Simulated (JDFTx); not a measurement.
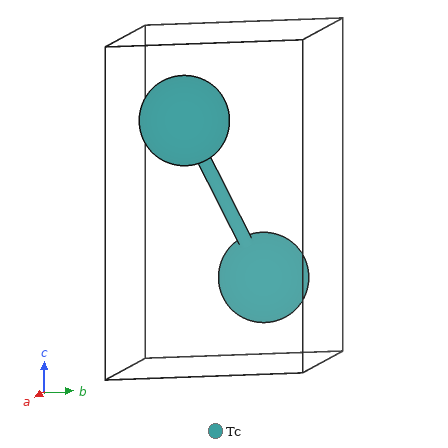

System: Tc, space group P6_3/mmc (No. 194). The picture shows the conventional cell.

Starting cell:
```
Tc
1.0
     2.74000    0.00000    0.00000
    -1.37000    2.37291    0.00000
     0.00000    0.00000    4.39800
Tc
2
Direct
  0.66667 0.33333 0.75000
  0.33333 0.66667 0.25000
```

Calculation (JDFTx 1.7.0 (patched build)): plane-wave DFT, no spin polarisation; energies at scaled volumes of the given cell, shape and fractions fixed, counted from the fit's minimum, third-order Birch-Murnaghan fit. Level: r2SCAN.

- k mesh: 7×7×4
- occupations: Fermi–Dirac
- smearing width: 0.05 eV
- potentials: SG15 PBE 1.2
- wave cutoff: 1088 eV
- density cutoff: 8708 eV

Describe the result: the energy against volume. The volume takes the values 13.44, 13.73, 14.01, 14.30, 14.58, 14.87, 15.16 Å³/atom.

A third-order Birch–Murnaghan fit gives V0 = 14.15 Å³/atom, B0 = 322 GPa and B′ = 4.3. The energy is 39.36 meV/atom at volume 13.44 Å³/atom and 63.40 meV/atom at 15.16 Å³/atom; the lowest computed point is at volume 14.01 Å³/atom (1.42 meV/atom), in a single well.

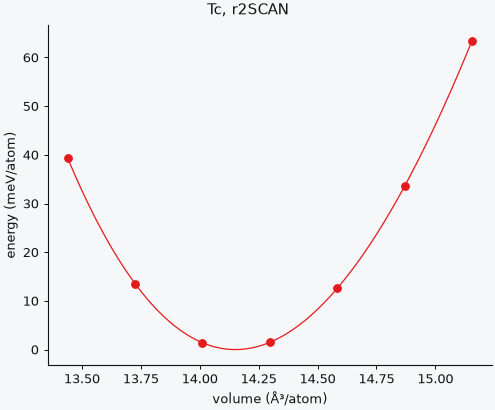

Caveats: coarse k mesh; metagga forces on grid; shape and atomic fractions are frozen while scaling, which makes layered, chain and framework solids too stiff.
